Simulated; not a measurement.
# Magnetic state of ZrNi5 from several starts

Does ZrNi5 prefer parallel or opposed moments?

Calculated with an electronic-structure code; PBEsol; plane-wave spin-polarised DFT, collinear, default PAW files, self-consistent single point.

The database entry behind the starting cell has ideal inner coordinates that were not refined, so it need not match the best structure at ambient conditions.

## (1) Starting point

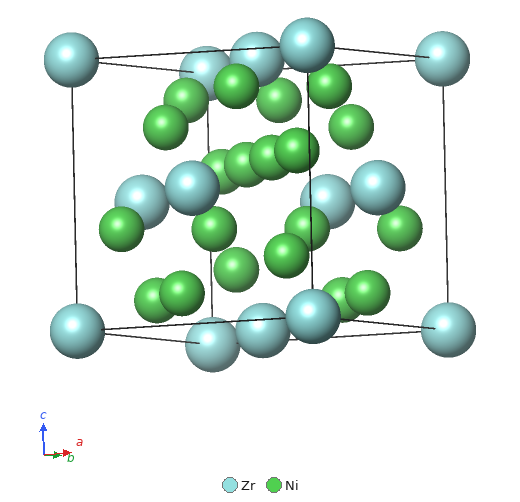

Start, viewed from a free direction; zirconium light teal, nickel green. This picture shows the conventional cell, with its axes. Some periodic images of atoms are drawn too.

## (2) Run 1 (ferro +++++)

The density is converged from the given moments; the state reached depends on that start.

All moments start parallel, the simplest order.

Input file input.yaml:

```yaml
crystal:
  lattice:
    - [0.0, 3.351, 3.351]
    - [3.351, 0.0, 3.351]
    - [3.351, 3.351, 0.0]
  atoms:
    - { symbol: Zr, position: [0.0, 0.0, 0.0] }
    - { symbol: Ni, position: [0.25, 0.25, 0.25], spin: 1.0 }
    - { symbol: Ni, position: [0.625, 0.625, 0.625], spin: 1.0 }
    - { symbol: Ni, position: [0.125, 0.625, 0.625], spin: 1.0 }
    - { symbol: Ni, position: [0.625, 0.625, 0.125], spin: 1.0 }
    - { symbol: Ni, position: [0.625, 0.125, 0.625], spin: 1.0 }
magnetization:
  spin_polarized: true
kpoints:
  mp_grid: { grid: [10, 10, 10] }
hamiltonian:
  xc: pbesol
scf:
  occupations: { method: fermi_dirac, width: 0.05 }
  lower_state_search: "off"
checkpoint:
  write: ground.run
  compress: false
  write_wavefunctions: false
  write_every: 100000
```

On the command line:

```sh
$ dft run input.yaml --threads 4 --pin off --max-ram 8192MiB --backend cpu --events-out ev --progress --plain --runs-dir out
```

Numbers of over 12 decimals in the logs are rounded to 6 here.

The log of the run:

```text
Engine: dft, aarch64-unknown-linux-gnu
Pseudopotentials: kind: paw
Pseudopotential: Zr, paw, valence charge 12, recommended cutoff 420 eV (normal), Zr.paw
Pseudopotential: Ni, paw, valence charge 18, recommended cutoff 420 eV (normal), Ni.paw
Functional definition: PBEsol
  exchange = pbesol_x
  correlation = pbesol_c
Crystal: 6 atoms, lattice volume = 75.258 Å³
Basis set: ecut = 420 eV, 1459 PW (Γ)
Bands: 65, of which v1, the nominal top of the filled ones, is band 51 counted from 1 (50 counted from 0)
Symmetry: 24 space group operations
Space group: F-43m (ITA 216), of the structure as read, at distance tolerance 4.2e-5 Å
Magnetic group: BNS 216.74 (UNI 1576), of the structure as read, at distance tolerance 4.2e-5 Å
k-points: 47 of 1000 (time reversal used)
Non-local potential: Zr, projectors of the file, l = 0: 3, l = 1: 2, l = 2: 2, l = 3: 2
Non-local potential: Ni, projectors of the file, l = 0: 3, l = 1: 2, l = 2: 3, l = 3: 1
PAW form: soft (Blöchl's): semilocal exchange-correlation on the pseudo side does not see the compensation charge
PAW frozen core: Zr, regenerated for the run's functional, and the local potential with it (the file was generated under x = pbe(κ = 0.804, μ = 0.219515), c = pbe(β = 0.066725))
PAW frozen core: Ni, regenerated for the run's functional, and the local potential with it (the file was generated under x = pbe(κ = 0.804, μ = 0.219515), c = pbe(β = 0.066725))
PAW one-centre angular grid: Zr, 590 points (default); XC on 64 Gauss nodes
PAW one-centre angular grid: Ni, 590 points (default); XC on 64 Gauss nodes
Initial density: superposition of atomic densities (chi_scale 0.1, normalization cell, long waves kept (reshape's long-wave potential 0.00 eV rms))
Starting moments: Σ|m| = 5 μB on 5 of 6 sites
Initial wavefunctions: pseudopotential atomic-orbital guess
Functional: x = pbesol(κ = 0.804, μ = 0.123457), c = pbesol(β = 0.046)
iter 1 solved again at ethr=1.80e-3 eV; its pass at ethr=3.10e-3 eV (dr2=1.83e0 eV) is discarded
SCF iter   1: F=—  HF=-33155.338324 eV  |F-HF|=—  |Δ(HF+E_count)|=         —  Δρ=7.27e-2 (↑7.27e-2 ↓4.01e-2)  dr2=1.85e0  dr2_m=1.71e0  M=2.204 μB ∫|m|=2.837 μB  β_m=0.30  ethr=1.80e-3  ⟨swp⟩=1.6  Hψ=25687  notcnv=0
preconditioner: auto → Kerker (q_TF=auto, 2.870 Å⁻¹)  [metal: Δε(μ)=0.005 eV  Ē_g=9.907 eV  σ=0.050 eV  W_gap=0.03  n_scr=26 (ndim 8)  ℏωp=33.2 eV  f_vac=0.000  D(μ)=7.33/eV (n_scr^D=112)]
spin=Collinear: Kerker preconditioning applied to the charge; magnetization (m = ρ↑ − ρ↓) channel mixes plain (no charge-response kernel on spin).
SCF iter   2: F=—  HF=-33155.322507 eV  |F-HF|=—  |Δ(HF+E_count)|=   1.58e-2  Δρ=6.85e-2 (↑3.99e-2 ↓6.85e-2)  dr2=2.04e0  dr2_m=1.56e0  M=1.701 μB ∫|m|=2.350 μB  β_m=0.30  ethr=1.80e-3  ⟨swp⟩=2.1  Hψ=9524  notcnv=0  defer=1
SCF iter   3: F=—  HF=-33155.402128 eV  |F-HF|=—  |Δ(HF+E_count)|=   7.96e-2  Δρ=5.30e-2 (↑3.09e-2 ↓5.30e-2)  dr2=2.09e0  dr2_m=8.97e-1  M=1.733 μB ∫|m|=2.397 μB  β_m=0.30  ethr=1.80e-3  ⟨swp⟩=2.0  Hψ=7869  notcnv=0  defer=517
SCF iter   4: F=—  HF=-33155.415125 eV  |F-HF|=—  |Δ(HF+E_count)|=   1.30e-2  Δρ=3.51e-2 (↑2.91e-2 ↓3.51e-2)  dr2=5.39e-1  dr2_m=5.52e-1  M=1.548 μB ∫|m|=2.172 μB  β_m=0.30  ethr=1.80e-3  ⟨swp⟩=2.0  Hψ=6284  notcnv=0  defer=522
SCF iter   5: F=—  HF=-33155.403110 eV  |F-HF|=—  |Δ(HF+E_count)|=   1.20e-2  Δρ=2.19e-2 (↑2.19e-2 ↓2.17e-2)  dr2=1.50e-2  dr2_m=3.20e-1  M=1.499 μB ∫|m|=2.106 μB  β_m=0.30  ethr=5.28e-4  ⟨swp⟩=2.6  Hψ=9623  notcnv=0  defer=525
SCF iter   6: F=—  HF=-33155.423045 eV  |F-HF|=—  |Δ(HF+E_count)|=   1.99e-2  Δρ=1.98e-2 (↑1.56e-2 ↓1.98e-2)  dr2=1.70e-2  dr2_m=2.15e-1  M=1.427 μB ∫|m|=2.005 μB  β_m=0.30  ethr=1.47e-5  ⟨swp⟩=2.3  Hψ=11042  notcnv=0  defer=525
SCF iter   7: F=—  HF=-33155.435117 eV  |F-HF|=—  |Δ(HF+E_count)|=   1.21e-2  Δρ=1.60e-2 (↑1.60e-2 ↓1.30e-2)  dr2=7.35e-3  dr2_m=1.45e-1  M=1.369 μB ∫|m|=1.924 μB  β_m=0.30  ethr=1.47e-5  ⟨swp⟩=2.0  Hψ=8079  notcnv=0  defer=525
SCF iter   8: F=—  HF=-33155.444708 eV  |F-HF|=—  |Δ(HF+E_count)|=   9.59e-3  Δρ=1.31e-2 (↑1.31e-2 ↓1.17e-2)  dr2=1.45e-3  dr2_m=1.06e-1  M=1.307 μB ∫|m|=1.835 μB  β_m=0.30  ethr=7.21e-6  ⟨swp⟩=1.9  Hψ=7083  notcnv=0  defer=525
SCF iter   9: F=—  HF=-33155.451072 eV  |F-HF|=—  |Δ(HF+E_count)|=   6.36e-3  Δρ=1.10e-2 (↑1.10e-2 ↓1.06e-2)  dr2=1.70e-4  dr2_m=8.06e-2  M=1.247 μB ∫|m|=1.750 μB  β_m=0.30  ethr=1.42e-6  ⟨swp⟩=2.3  Hψ=8162  notcnv=0  defer=525
[...]
spin-set hold released at iteration 10 (site moments contracting): the magnetisation degrees of freedom join the quasi-Newton model from the next iteration; the mixer history was flushed
[...]
SCF iter  14: F=—  HF=-33155.475936 eV  |F-HF|=—  |Δ(HF+E_count)|=   7.43e-3  Δρ=3.29e-3 (↑3.29e-3 ↓1.49e-3)  dr2=1.84e-3  dr2_m=3.81e-3  M=0.750 μB ∫|m|=1.026 μB  β_m=0.59  ethr=1.00e-7  ⟨swp⟩=2.8  Hψ=12925  notcnv=0  defer=525
SCF iter  15: F=—  HF=-33155.477891 eV  |F-HF|=—  |Δ(HF+E_count)|=   1.96e-3  Δρ=1.44e-3 (↑1.44e-3 ↓1.16e-3)  dr2=3.35e-4  dr2_m=1.12e-3  M=0.646 μB ∫|m|=0.858 μB  β_m=0.79  ethr=1.00e-7  ⟨swp⟩=2.4  Hψ=11182  notcnv=0  defer=525
SCF iter  16: F=—  HF=-33155.479309 eV  |F-HF|=—  |Δ(HF+E_count)|=   1.42e-3  Δρ=5.51e-4 (↑5.51e-4 ↓3.08e-4)  dr2=2.67e-4  dr2_m=4.73e-5  M=0.518 μB ∫|m|=0.653 μB  β_m=0.90  ethr=1.00e-7  ⟨swp⟩=2.9  Hψ=11886  notcnv=0  defer=525
SCF iter  17: F=—  HF=-33155.479387 eV  |F-HF|=—  |Δ(HF+E_count)|=   7.74e-5  Δρ=8.12e-4 (↑1.21e-4 ↓8.12e-4)  dr2=4.52e-4  dr2_m=1.01e-4  M=0.496 μB ∫|m|=0.618 μB  β_m=0.95  ethr=1.00e-7  ⟨swp⟩=2.0  Hψ=9876  notcnv=0  defer=525
SCF iter  18: F=—  HF=-33155.479446 eV  |F-HF|=—  |Δ(HF+E_count)|=   5.93e-5  Δρ=1.25e-3 (↑4.40e-4 ↓1.25e-3)  dr2=1.70e-3  dr2_m=1.52e-4  M=0.482 μB ∫|m|=0.600 μB  β_m=0.97  ethr=1.00e-7  ⟨swp⟩=2.1  Hψ=7679  notcnv=0  defer=525  recentre
SCF iter  19: F=—  HF=-33155.479395 eV  |F-HF|=—  |Δ(HF+E_count)|=   5.08e-5  Δρ=2.80e-4 (↑1.46e-4 ↓2.80e-4)  dr2=3.43e-5  dr2_m=2.49e-5  M=0.481 μB ∫|m|=0.597 μB  β_m=0.99  ethr=1.00e-7  ⟨swp⟩=2.0  Hψ=7673  notcnv=0  defer=525
SCF iter  20: F=—  HF=-33155.479434 eV  |F-HF|=—  |Δ(HF+E_count)|=   3.87e-5  Δρ=2.43e-4 (↑1.77e-4 ↓2.43e-4)  dr2=1.13e-4  dr2_m=9.00e-7  M=0.466 μB ∫|m|=0.576 μB  β_m=0.89  ethr=3.36e-8  ⟨swp⟩=2.0  Hψ=8804  notcnv=0  defer=525
SCF iter  21: F=—  HF=-33155.479431 eV  |F-HF|=—  |Δ(HF+E_count)|=   3.00e-6  Δρ=1.18e-4 (↑9.19e-5 ↓1.18e-4)  dr2=2.84e-5  dr2_m=1.46e-7  M=0.464 μB ∫|m|=0.573 μB  β_m=0.86  ethr=3.36e-8  ⟨swp⟩=1.0  Hψ=5585  notcnv=0  defer=525
SCF iter  22: F=—  HF=-33155.479430 eV  |F-HF|=—  |Δ(HF+E_count)|=   1.00e-6  Δρ=1.68e-5 (↑1.59e-5 ↓1.68e-5)  dr2=7.11e-7  dr2_m=1.89e-9  M=0.462 μB ∫|m|=0.571 μB  β_m=0.87  ethr=2.78e-8  ⟨swp⟩=1.0  Hψ=5585  notcnv=0  defer=525
SCF iter  23: F=-33155.479430 eV  HF=-33155.479430 eV  |F-HF|=2.60e-8  |Δ(HF+E_count)|=   1.06e-8  Δρ=3.34e-6 (↑3.34e-6 ↓3.21e-6)  dr2=2.69e-8  dr2_m=2.87e-10  M=0.461 μB ∫|m|=0.570 μB  ethr=9.80e-11  ⟨swp⟩=1.9  Hψ=15154  notcnv=0
SCF 1 converged in 23 iterations: F = -33155.479430 eV  dr2 = 2.69e-8
  greatest PAW one-centre occupation: 1.001 electrons in one spin orbital (limit 2), on the Ni atom at site 1 (counted from 0), in its partial waves of l = 1
SCF converged after 23 iterations
Magnetization: 0.4611 μB (51.2306 up, 50.7694 down)
Absolute magnetization: 0.5706 μB (∫|ρ↑−ρ↓|, with the PAW one-centre terms)
Spin contamination: 0.0127 ħ² per cell (⟨S²⟩ above its minimum at these occupations)
Per-site moments (μB) at R_I (Å): [(-0.015168, 1.146132), (0.232771, 1.146132), (0.069975, 0.977425), (0.069975, 0.977425), (0.069975, 0.977425), (0.069975, 0.977425)]
Free energy (F): -33155.479430 eV
Harris-Foulkes:  -33155.479430 eV  (|F-HF|=2.60e-8)
Internal energy: -33155.417692 eV  (E = F + TS)
E sigma→0 (E₀):  -33155.448561 eV
Entropy (-TS):   -0.061738 eV (-10.290 meV/atom)
Fermi energy:    17.097319 eV
--- Per-component energies (eV) ---
  E_band       = -1545.699307
  E_kinetic    = 1750.556225
  E_local      = -19572.665268  (includes V_loc(G=0)·N_el)
  E_nonlocal   = 3261.243548
  E_hartree    = 8226.522927
  E_xc         = -584.236668
  E_vxc        = -738.782620  (∫ρ·V_xc dr)
  E_paw        = -10874.386021  (= ΣΔE_a)
  E_vpaw       = -2699.086593  (= ΣTr[D̂ρ^β])
  E_aug_tail   = 0.002388  (compensation charges beyond the density's cutoff)
  E_ewald      = -15363.606988
  E_core_change = 1.152165  (= ΣΔE_core)
  E_smearing   = -0.061738  (= −TS)
  E_closure    = 0.000000  (closes the sum)
  Σ components = -33155.479430   (vs F -33155.479430, Δ=0.00e0)
```

The job ended after 23 s (4 threads of Arm Neoverse V2, shared host; peak memory 0.59 GiB; 89 s of CPU time).

Site moment by atom:

| atom | site moment (μB) |
| --- | --- |
| Zr1 | -0.015 |
| Ni2 | 0.233 |
| Ni3 | 0.070 |
| Ni4 | 0.070 |
| Ni5 | 0.070 |
| Ni6 | 0.070 |

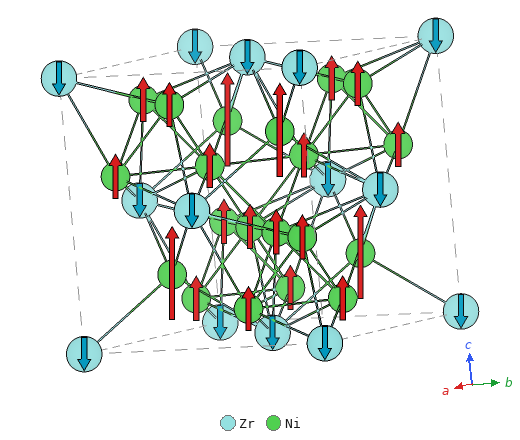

Site moment as arrows, the longest 0.233 μB. Up and down stand for the sign. Arrows give size and sign along the axis of quantisation, drawn up and down the page. Each arrow also spans its atom, so small moments look longer than they are. The two directions have two colours. Some periodic images of atoms are drawn too.

The run ends ferromagnetic, with moments up to 0.233 μB; some typed moments fell under 0.15 μB.

## (3) Start 2: ferri +++−−

Now an order with opposed moments, at the same cutoff and smearing.

input.yaml, as its differences from that of step 2:

```diff
@@ -10,4 +10,4 @@
     - { symbol: Ni, position: [0.125, 0.625, 0.625], spin: 1.0 }
-    - { symbol: Ni, position: [0.625, 0.625, 0.125], spin: 1.0 }
-    - { symbol: Ni, position: [0.625, 0.125, 0.625], spin: 1.0 }
+    - { symbol: Ni, position: [0.625, 0.625, 0.125], spin: -1.0 }
+    - { symbol: Ni, position: [0.625, 0.125, 0.625], spin: -1.0 }
 magnetization:
```

The log of the run:

```text
[...]
Crystal: 6 atoms, lattice volume = 75.258 Å³
Basis set: ecut = 420 eV, 1459 PW (Γ)
Bands: 65, of which v1, the nominal top of the filled ones, is band 51 counted from 1 (50 counted from 0)
Symmetry: 4 space group operations
[...]
k-points: 171 of 1000 (time reversal used)
[...]
Starting moments: Σ|m| = 5 μB on 5 of 6 sites
[...]
SCF iter  28: F=-33155.479430 eV  HF=-33155.479430 eV  |F-HF|=2.52e-9  |Δ(HF+E_count)|=   1.61e-9  Δρ=1.62e-6 (↑1.62e-6 ↓8.18e-7)  dr2=2.06e-9  dr2_m=3.71e-10  M=0.461 μB ∫|m|=0.570 μB  ethr=4.89e-11  ⟨swp⟩=1.0  Hψ=43890  notcnv=0
SCF 1 converged in 28 iterations: F = -33155.479430 eV  dr2 = 2.06e-9
[...]
SCF converged after 28 iterations
Magnetization: 0.4610 μB (51.2305 up, 50.7695 down)
Absolute magnetization: 0.5704 μB (∫|ρ↑−ρ↓|, with the PAW one-centre terms)
[...]
Per-site moments (μB) at R_I (Å): [(-0.015162, 1.146132), (0.232681, 1.146132), (0.069959, 0.977425), (0.069959, 0.977425), (0.069949, 0.977425), (0.069949, 0.977425)]
Free energy (F): -33155.479430 eV
[...]
Internal energy: -33155.417690 eV  (E = F + TS)
E sigma→0 (E₀):  -33155.448560 eV
Entropy (-TS):   -0.061740 eV (-10.290 meV/atom)
Fermi energy:    17.097331 eV
[...]
```

It took 1.8 min on 4 threads; peak memory 1.3 GiB.

Site moment by atom:

| atom | site moment (μB) |
| --- | --- |
| Zr1 | -0.015 |
| Ni2 | 0.233 |
| Ni3 | 0.070 |
| Ni4 | 0.070 |
| Ni5 | 0.070 |
| Ni6 | 0.070 |

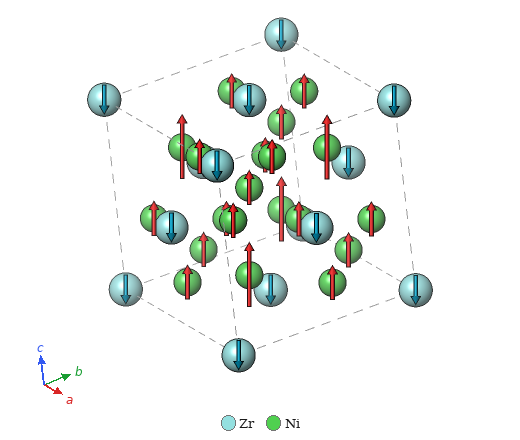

Site moment as arrows, the longest 0.233 μB. Up and down stand for the sign. Arrows give size and sign along the axis of quantisation, drawn up and down the page. Each arrow also spans its atom, so small moments look longer than they are. The two directions have two colours. Some periodic images of atoms are drawn too.

The run ends ferromagnetic, with moments up to 0.233 μB; some typed moments fell under 0.15 μB.

## (4) Start 3: antiferro q=(0,0,1/2) +−+−−+−+−+

Wavevectors q are in fractions of the reciprocal vectors of the first cell as typed.

The cell is doubled to 12 atoms to hold this order.

input.yaml, the sections that differ from step 3:

```yaml
crystal:
  lattice:
    - [0.0, 3.351, 3.351]
    - [3.351, 0.0, 3.351]
    - [6.702, 6.702, 0.0]
  atoms:
    - { symbol: Zr, position: [0.0, 0.0, 0.0] }
    - { symbol: Zr, position: [0.0, 0.0, 0.5] }
    - { symbol: Ni, position: [0.25, 0.25, 0.125], spin: 1.0 }
    - { symbol: Ni, position: [0.25, 0.25, 0.625], spin: -1.0 }
    - { symbol: Ni, position: [0.625, 0.625, 0.3125], spin: 1.0 }
    - { symbol: Ni, position: [0.625, 0.625, 0.8125], spin: -1.0 }
    - { symbol: Ni, position: [0.125, 0.625, 0.3125], spin: -1.0 }
    - { symbol: Ni, position: [0.125, 0.625, 0.8125], spin: 1.0 }
    - { symbol: Ni, position: [0.625, 0.625, 0.0625], spin: -1.0 }
    - { symbol: Ni, position: [0.625, 0.625, 0.5625], spin: 1.0 }
    - { symbol: Ni, position: [0.625, 0.125, 0.3125], spin: -1.0 }
    - { symbol: Ni, position: [0.625, 0.125, 0.8125], spin: 1.0 }
kpoints:
  mp_grid: { grid: [10, 10, 5] }
# magnetization, hamiltonian, scf, checkpoint: as in step 3
```

The log of the run:

```text
[...]
Crystal: 12 atoms, lattice volume = 150.516 Å³
Basis set: ecut = 420 eV, 2935 PW (Γ)
Bands: 129, of which v1, the nominal top of the filled ones, is band 102 counted from 1 (101 counted from 0)
Symmetry: 2 space group operations
[...]
k-points: 141 of 500 (time reversal used)
[...]
Starting moments: Σ|m| = 10 μB on 10 of 12 sites
[...]
Free energy (F): -66310.956683 eV
[...]
Internal energy: -66310.824740 eV  (E = F + TS)
E sigma→0 (E₀):  -66310.890712 eV
Entropy (-TS):   -0.131944 eV (-10.995 meV/atom)
Fermi energy:    17.087002 eV
[...]
[key lines of the parts left out:]
SCF converged after 33 iterations
Magnetization: 0.0000 μB (102.0000 up, 102.0000 down)
```

The job ended after 3.7 min (4 threads; peak memory 2.9 GiB; 15 min of CPU time).

The site moment vanishes on all atoms.

The run ends non-magnetic by the rule used here (no moment over 0.15 μB; the largest is 0.000), 0.181 meV an atom above the first run in free energy.

(Continued in part 2 of 2.)

[Logs and program files are shortened in this print: banners, set-up blocks, solver, clock and traceback lines can be left out without a mark of their own.]

[Logs are printed without paths, hosts, clocks, repeated set-up lines and the standing remarks that a program may print on its own settings, such as how far it seeks lower states.]

[Hosts, paths, dates, database ids (printed as entryN), source tags and the programs' standing remarks are cut or masked in the printed files.]

[Where a cell is said to come from a database of computed structures, the database is the Materials Project.]
